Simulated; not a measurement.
## Single-point calculation, with input and output: Al$_{10}$C

The run: single-point calculation of Al$_{10}$C (slab, 11 atoms in the cell). Method and program: DFT PBEsol, scalar-relativistic, plane waves, PAW, no spin polarisation.

The structure derives from a Materials Project entry. It belongs to a series of runs on one base structure; here: C lifted by +0.30 A from its best place. Figures and captions count atoms from 1; the log counts them from 0 in places.

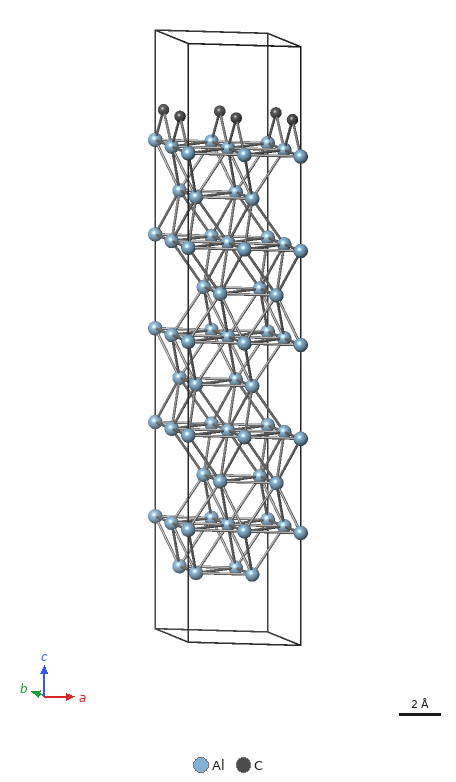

Figure 1. The input geometry (ball-and-stick view of the 2 × 2 repeat of the cell, with the vacuum cut short, seen slightly off an axis).

Input file:
```yaml
crystal:
  lattice:
    - [2.8362844918, 0.0, 0.0]
    - [-1.4181422459, 2.4562944222, 0.0]
    - [0.0, 0.0, 39.9748362768]
  atoms:
    - { symbol: Al, position: [0.3333333333, 0.6666666667, 0.2126337664] }
    - { symbol: Al, position: [0.0, 0.0, 0.2709338767] }
    - { symbol: Al, position: [0.6666666667, 0.3333333334, 0.329233987] }
    - { symbol: Al, position: [0.0, 0.0, 0.3875340974] }
    - { symbol: Al, position: [0.3333333333, 0.6666666667, 0.4458342076] }
    - { symbol: Al, position: [0.0, 0.0, 0.503520178] }
    - { symbol: Al, position: [0.6666666667, 0.3333333334, 0.5614996803] }
    - { symbol: Al, position: [0.0, 0.0, 0.6197912] }
    - { symbol: Al, position: [0.3333333333, 0.6666666667, 0.6776229413] }
    - { symbol: Al, position: [0.0, 0.0, 0.7366719062] }
    - { symbol: C, position: [0.0, 0.5, 0.7781878625] }
basis:
  ecutwfc: 420
kpoints:
  mp_grid: { grid: [12, 12, 1] }
hamiltonian:
  xc: pbesol
scf:
  occupations: { method: gaussian, width: 0.1 }
output:
  forces: true
  stress: true
  eigenvalues: true
  write_density: true
  write_potential: true
  elf: true
  volumetric_format: npy
efield:
  axis: 3
  dipole_correction: true
  ramp_width: 0.04
```

Hardware: 1 thread of Intel Xeon @ 2.50GHz (Skylake/Cascade Lake), 32 GiB of memory available, shared host.

Command:
```bash
dft run input.yaml --threads 1 --pin off --max-ram 2560MiB --backend cpu --events-out ev --progress --plain --runs-dir out
```

What the program printed:
```
Engine: dft, x86_64-unknown-linux-gnu
Pseudopotentials: kind: paw
Pseudopotential: Al, paw, valence charge 3, recommended cutoff 420 eV (normal), Al.paw
Pseudopotential: C, paw, valence charge 4, recommended cutoff 420 eV (normal), C.paw
Functional definition: PBEsol
  exchange = pbesol_x
  correlation = pbesol_c
Crystal: 11 atoms, lattice volume = 278.495 Å³
Basis set: ecut = 420 eV, 5473 PW (Γ), exchange–correlation on 40×40×540 points (8 copies of the dense FFT grid, shifted against one another)
Bands: 28, of which v1, the nominal top of the filled ones, is band 17 counted from 1 (16 counted from 0)
Symmetry: 2 space group operations
Space group: Cm (ITA 8), of the structure as read, at distance tolerance 6.5e-5 Å
k-points: 43 of 144 (time reversal used)
Non-local potential: Al, projectors of the file, l = 0: 2, l = 1: 2, l = 2: 1
Non-local potential: C, projectors of the file, l = 0: 2, l = 1: 2, l = 2: 1
PAW form: soft (Blöchl's): semilocal exchange-correlation on the pseudo side does not see the compensation charge
PAW frozen core: Al, regenerated for the run's functional, and the local potential with it (the file was generated under x = pbe(κ = 0.804, μ = 0.2195149727645171), c = pbe(β = 0.06672455060314922))
PAW frozen core: C, regenerated for the run's functional, and the local potential with it (the file was generated under x = pbe(κ = 0.804, μ = 0.2195149727645171), c = pbe(β = 0.06672455060314922))
PAW one-centre angular grid: Al, 110 points (default); XC on 64 Gauss nodes
PAW one-centre angular grid: C, 110 points (default); XC on 64 Gauss nodes
Initial density: superposition of atomic densities (neutral atoms: chi_scale 0, normalization atom), corrected by the library's trained network
Initial wavefunctions: pseudopotential atomic-orbital guess
Functional: x = pbesol(κ = 0.804, μ = 0.12345679012345678), c = pbesol(β = 0.046)
SCF iter   1: F=—  HF=-5487.141894 eV  |F-HF|=—  |Δ(HF+E_count)|=         —  Δρ=1.33e-2  dr2=1.76e1  ethr=1.77e-3  p=-0.131 e·Å  D=-8.50e-2 V/Å  ΔV_dip=3.40 eV  dr2_dipole=1.30e1  V_vac-E_F(+/−)=7.40/4.00 eV  ⟨swp⟩=11.9  Hψ=9493  notcnv=0  defer=12
efield: sawtooth ramp at fractional position 0.9754 (placed from the atoms, in the widest stretch of the axis that holds none; the zero of the levels goes with the place), width 0.0400; the density the first Hamiltonian is built on has a dipole p = -0.131 e·Å; the dipole correction subtracts the counter field D = -8.50e-2 V/Å, which shifts the + side's vacuum level by +3.40 eV against the − side's; the planar-averaged density in the ramp window peaks in size at 2.1e-5 e/Å³
preconditioner: auto → LDOS  [metal: Δε(μ)=0.009 eV  Ē_g=7.095 eV  σ=0.100 eV  W_gap=0.05  n_scr=24 (ndim 8)  ℏωp=13.0 eV  f_vac=0.336  D(μ)=5.39/eV (n_scr^D=22)  β→1.0]
SCF iter   2: F=—  HF=-5486.969241 eV  |F-HF|=—  |Δ(HF+E_count)|=   1.73e-1  Δρ=2.96e-3  dr2=4.64e-2  ethr=1.77e-3  p=-0.109 e·Å  D=-7.07e-2 V/Å  ΔV_dip=2.83 eV  dr2_dipole=1.24e-2  V_vac-E_F(+/−)=6.90/4.07 eV  ⟨swp⟩=1.7  Hψ=1615  notcnv=0  defer=86
SCF iter   3: F=—  HF=-5486.969652 eV  |F-HF|=—  |Δ(HF+E_count)|=   4.11e-4  Δρ=9.41e-4  dr2=2.49e-2  ethr=1.37e-4  p=-0.111 e·Å  D=-7.24e-2 V/Å  ΔV_dip=2.89 eV  dr2_dipole=1.24e-2  V_vac-E_F(+/−)=6.97/4.08 eV  ⟨swp⟩=2.1  Hψ=1642  notcnv=0  defer=132
SCF iter   4: F=—  HF=-5486.968938 eV  |F-HF|=—  |Δ(HF+E_count)|=   7.14e-4  Δρ=2.48e-4  dr2=1.27e-3  ethr=7.32e-5  p=-0.112 e·Å  D=-7.27e-2 V/Å  ΔV_dip=2.90 eV  dr2_dipole=5.40e-4  V_vac-E_F(+/−)=6.98/4.08 eV  ⟨swp⟩=1.1  Hψ=1034  notcnv=0  defer=132
SCF iter   5: F=—  HF=-5486.968898 eV  |F-HF|=—  |Δ(HF+E_count)|=   3.99e-5  Δρ=3.65e-5  dr2=1.74e-5  ethr=3.73e-6  p=-0.112 e·Å  D=-7.26e-2 V/Å  ΔV_dip=2.90 eV  dr2_dipole=3.23e-6  V_vac-E_F(+/−)=6.98/4.07 eV  ⟨swp⟩=1.8  Hψ=1491  notcnv=0  defer=132
SCF iter   6: F=—  HF=-5486.968873 eV  |F-HF|=—  |Δ(HF+E_count)|=   2.50e-5  Δρ=1.36e-5  dr2=1.50e-6  ethr=5.12e-8  p=-0.112 e·Å  D=-7.27e-2 V/Å  ΔV_dip=2.91 eV  dr2_dipole=5.82e-7  V_vac-E_F(+/−)=6.98/4.07 eV  ⟨swp⟩=2.5  Hψ=2022  notcnv=0  defer=128
SCF iter   7: F=—  HF=-5486.968874 eV  |F-HF|=—  |Δ(HF+E_count)|=   5.07e-7  Δρ=3.40e-6  dr2=2.68e-7  ethr=4.41e-9  p=-0.112 e·Å  D=-7.27e-2 V/Å  ΔV_dip=2.91 eV  dr2_dipole=1.43e-7  V_vac-E_F(+/−)=6.98/4.07 eV  ⟨swp⟩=2.1  Hψ=1731  notcnv=0  defer=126
SCF iter   8: F=-5486.968874 eV  HF=-5486.968874 eV  |F-HF|=5.57e-9  |Δ(HF+E_count)|=   8.03e-8  Δρ=1.12e-6  dr2=2.04e-8  ethr=2.94e-10  p=-0.112 e·Å  D=-7.27e-2 V/Å  ΔV_dip=2.91 eV  dr2_dipole=3.67e-9  V_vac-E_F(+/−)=6.98/4.07 eV  ⟨swp⟩=22.4  Hψ=11742  notcnv=0
SCF 1 converged in 8 iterations: F = -5486.968874 eV  dr2 = 2.04e-8
  greatest PAW one-centre occupation: 0.747 electrons in one spin orbital (limit 2), on the C atom at site 10 (counted from 0), in its partial waves of l = 0
```

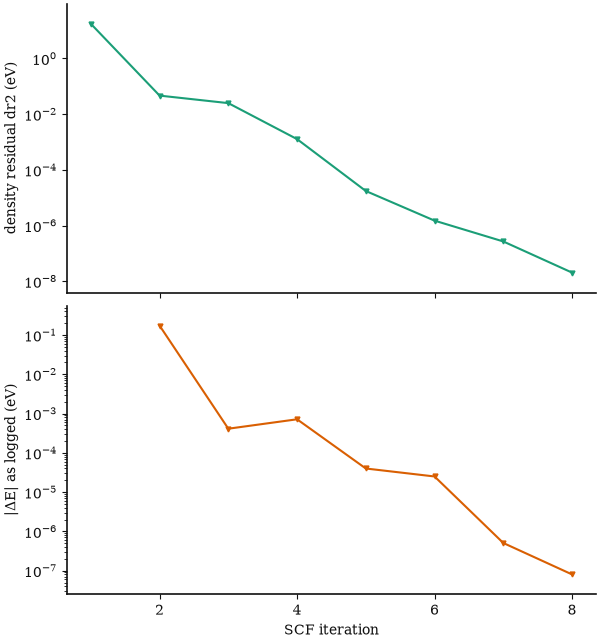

Figure 2. Convergence of the self-consistent field: density residual dr2 and size of the energy change against the SCF iteration. The residual falls at every step.

```
WARN: The output density's exchange-correlation potential varies sharply where the density is thin. Do not read a vacuum level from v_tot or v_xc, or from such a field of the output density. On a cell that repeats whose density bears no net charge and no dipole along the vacuum's axis use v_es (v_loc + v_h of the components); under efield.dipole_correction with no amplitude use v_es + v_field, which holds any external_charges[].barrier, or the levels of the report's work_function block, which leave it out; under a non-zero efield.amplitude the vacuum is tilted and has no level; on a cell that repeats and bears such a dipole with no correction it is tilted too, and efield.dipole_correction with no amplitude gives each side of its ramp a level where efield: is served; in a cell that repeats whose density bears a net charge (total_charge, or a fill off its count) it is curved and has none; of a slab under crystal.periodic whose density bears no net charge use v_es, which has a level on each side, short of where the two are joined; of another it falls or rises all the way out and has none; of a slab beside external_charges read slab_vacuum_level instead, which it has where they leave it neutral. The grid or the basis barely resolves most such structure, and the values can differ between equally converged runs; as a rule a tighter scf.convergence.dr2_threshold does not remove it. Where the density itself ripples (under the LDA too) a higher basis.ecutwfc lessens it. The files hold the spikes' plane waves up to the density's cutoff. Files: v_tot_of_output_density and the like, and their columns of v_z.tsv (output.write_potential); v_xc_of_output_density and the like, and their columns of v_comp_z.tsv (output.write_potential_components). Measured: with its Gaussian average of σ = 0.25 Å subtracted twice, the exchange-correlation potential is over 0.1 eV at 1 of the grid points where the equally averaged density (valence and model cores) is under 1e-3 e/Å³, and 0.103 eV at the most among them, at an averaged density of 2.0e-8 e/Å³. The input density's (outcome.potential() and, of a run that writes arrays, v_tot and v_xc) is over 0.1 eV, so measured, at 3 points of its own thin density, 0.116 eV at the most. See output.write_potential in the manual, Limitations
SCF converged after 8 iterations
Free energy (F): -5486.968874 eV
Harris-Foulkes:  -5486.968874 eV  (|F-HF|=5.57e-9)
Internal energy: -5486.945578 eV  (E = F + TS)
E sigma→0 (E₀):  -5486.957226 eV
Entropy (-TS):   -0.023296 eV (-2.118 meV/atom)
Fermi energy:    2.746452 eV
Dipole field:    D = -0.072676 V/Å  (p = -0.111853 e·Å, saw-weighted, corrected)
Work function:   Φ+ = 6.9803 eV   Φ− = 4.0750 eV
Levels:          The Fermi level and band energies are counted from a zero that moves with the ramp; work functions are not
--- Per-component energies (eV) ---
  E_band       = -58.953753
  E_kinetic    = 302.903443
  E_local      = -12860.475991  (includes V_loc(G=0)·N_el)
  E_nonlocal   = 132.609278
  E_hartree    = 6375.100411
  E_xc         = -437.477334
  E_vxc        = -345.171099  (∫ρ·V_xc dr)
  E_paw        = -4640.592711  (= ΣΔE_a)
  E_vpaw       = -40.489360  (= ΣTr[D̂ρ^β])
  E_aug_tail   = -0.000024  (compensation charges beyond the density's cutoff)
  E_efield     = 0.004065  (sawtooth field / dipole correction)
  E_vefield    = 1.474136  (∫n·V_field dr)
  E_ewald      = 5640.770795
  E_core_change = 0.212491  (= ΣΔE_core)
  E_smearing   = -0.023296  (= −TS)
  E_closure    = 0.000000  (closes the sum)
  Σ components = -5486.968874   (vs F -5486.968874, Δ=0.00e0)
--- Forces (eV/Å), atoms counted from 1 ---
  atom   1  Al     0.00116603     0.00067321     0.02692241
  atom   2  Al    -0.00006139    -0.00003544     0.02985382
  atom   3  Al    -0.00497606    -0.00287293    -0.01831015
  atom   4  Al     0.00144608     0.00083490     0.01733349
  atom   5  Al    -0.00784519    -0.00452942    -0.04231076
  atom   6  Al    -0.00227744    -0.00131488    -0.02566795
  atom   7  Al     0.01795372     0.01036559     0.08629312
  atom   8  Al    -0.00128057    -0.00073934    -0.07625953
  atom   9  Al     0.08188649     0.04727719     0.06231756
  atom  10  Al    -0.01083461    -0.00625536     1.51259187
  atom  11  C     -0.07517567    -0.04340269    -1.57274462
  max |Σ_I F_I| component: 1.93e-5 eV/Å
--- Stress (GPa, compression-positive) ---
       -0.829673       0.107178      -0.165574
        0.107178      -0.953431      -0.095594
       -0.165574      -0.095594      -1.920591
  P = ⅓ Tr σ = -1.2346 GPa (-12.346 kbar)
--- Band table (eV; the first three rows and the last of 43) ---
  k-point 0: bands = ["-9.3712", "-8.4388", "-8.1951", "-7.8543", "-7.3705", "-6.7585", "-6.0305", "-5.2209", "-4.2836", "-3.2713", "-2.1186", "-1.0632", "0.1338", "1.3457", "2.6380", "3.9959", "5.3728", "5.3848", "5.9801", "6.5030", "7.2919", "8.1524", "9.0073", "9.7171", "10.0324", "11.0636", "11.5100", "12.4893"]
  k-point 1: bands = ["-9.2302", "-8.2690", "-8.0259", "-7.6861", "-7.2030", "-6.5921", "-5.8653", "-5.0570", "-4.1210", "-3.1103", "-1.9577", "-0.9104", "0.2836", "1.4916", "2.7808", "4.1325", "4.9298", "5.5126", "5.8198", "6.6611", "7.4437", "8.3003", "9.1454", "9.8606", "10.1491", "10.9678", "11.0847", "11.1782"]
  k-point 2: bands = ["-8.8135", "-7.7609", "-7.5196", "-7.1825", "-6.7019", "-6.0942", "-5.3710", "-4.5668", "-3.6350", "-2.6296", "-1.4787", "-0.4566", "0.7270", "1.9207", "3.1838", "3.6975", "4.5627", "5.4612", "5.9354", "7.0767", "7.6313", "7.9606", "8.1301", "8.3325", "8.6614", "8.9137", "9.2490", "9.6316"]
  k-point 42: bands = ["-6.0435", "-2.5040", "-2.4323", "-2.2809", "-2.2691", "-2.0651", "-1.9768", "-1.7530", "-1.5517", "-1.3946", "-1.0711", "-0.4114", "-0.1658", "0.0855", "0.5022", "0.7167", "1.4624", "1.7601", "2.2478", "2.6939", "3.1258", "3.7658", "4.0109", "4.0168", "4.9144", "5.3849", "6.1453", "6.6232"]
```

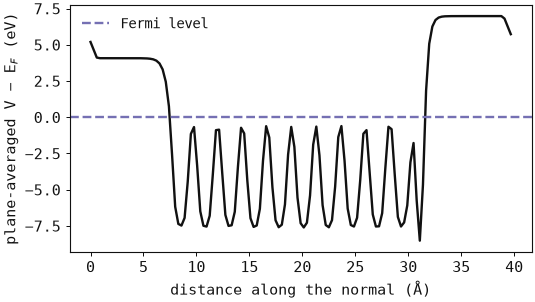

Figure 3. Plane average of the electrostatic potential energy of an electron across the cell, from the Fermi level. The vacuum level lies 6.98 eV above the Fermi level on the upper side and 4.08 eV on the lower.

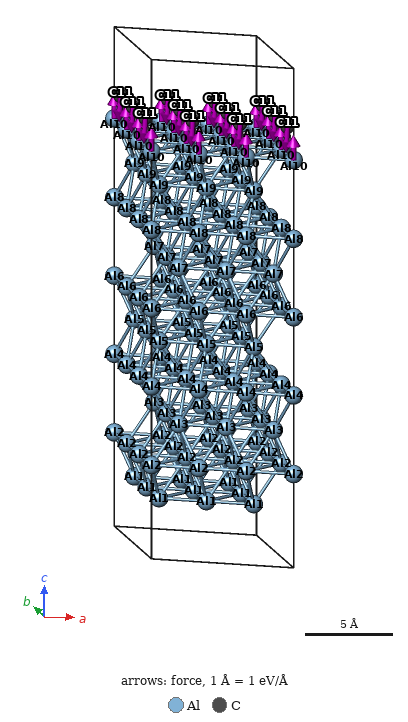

Figure 4. Forces on the atoms as pink arrows (ball-and-stick view of the 3 × 3 repeat of the cell, with the vacuum cut short, seen slightly off an axis; atoms are numbered from 1 in the order of the input); the smallest are left out. The largest act on C11 (1.58 eV/Å); Al10 (1.51 eV/Å). The geometry is not a stationary point of this energy.

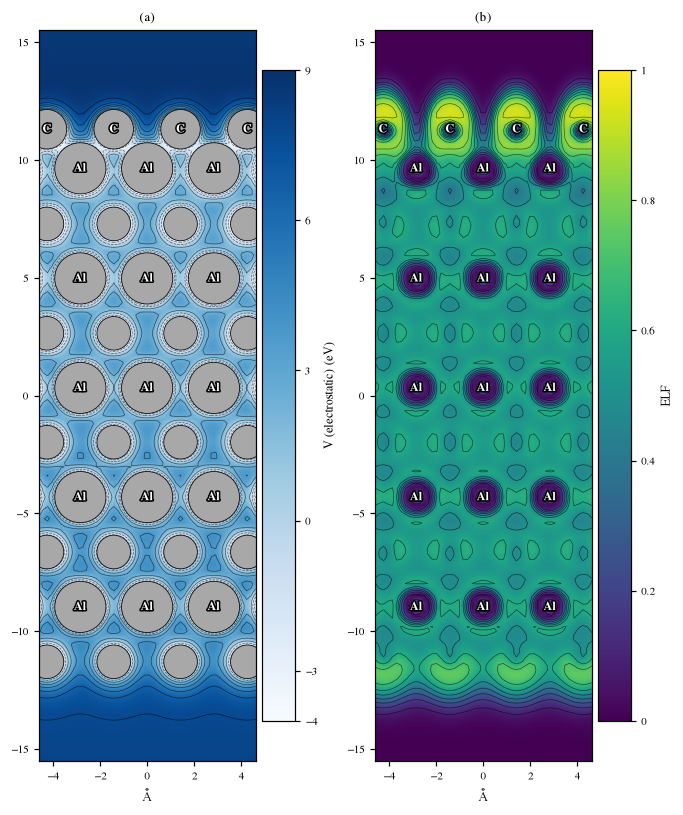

Figure 5. (a) electrostatic potential (local pseudopotential plus Hartree) felt by an electron; (b) electron localisation function on the (100) plane of the calculation cell, a cut from vacuum to vacuum. Grey discs, where drawn, cover atomic cores. The section cuts through Al and C sites. Al–C (2.18 Å): the ELF is about 0.75 at the midpoint. Al–Al (2.84 Å): the ELF is about 0.60 at the midpoint (no shared electron pair). Core electrons are frozen (PAW), so the fields are smoothed inside the atomic spheres.

Results in brief:

| quantity | value |
| --- | --- |
| outcome | converged |
| electrons treated | 34 |
| free energy | −5486.9689 eV |
| work function, top face | 6.98 eV |
| work function, bottom face | 4.08 eV |
| Fermi energy | 2.746 eV |
| gap on the k-point mesh | none (metallic) |
| work function (upper face) | 6.98 eV |
| largest force (length of the vector) | 1.575 eV/Å |
| wall time | 44 s |
| peak memory | 0.62 GiB |

Notes:

The program warns: the exchange-correlation potential is rough where the density is thin.
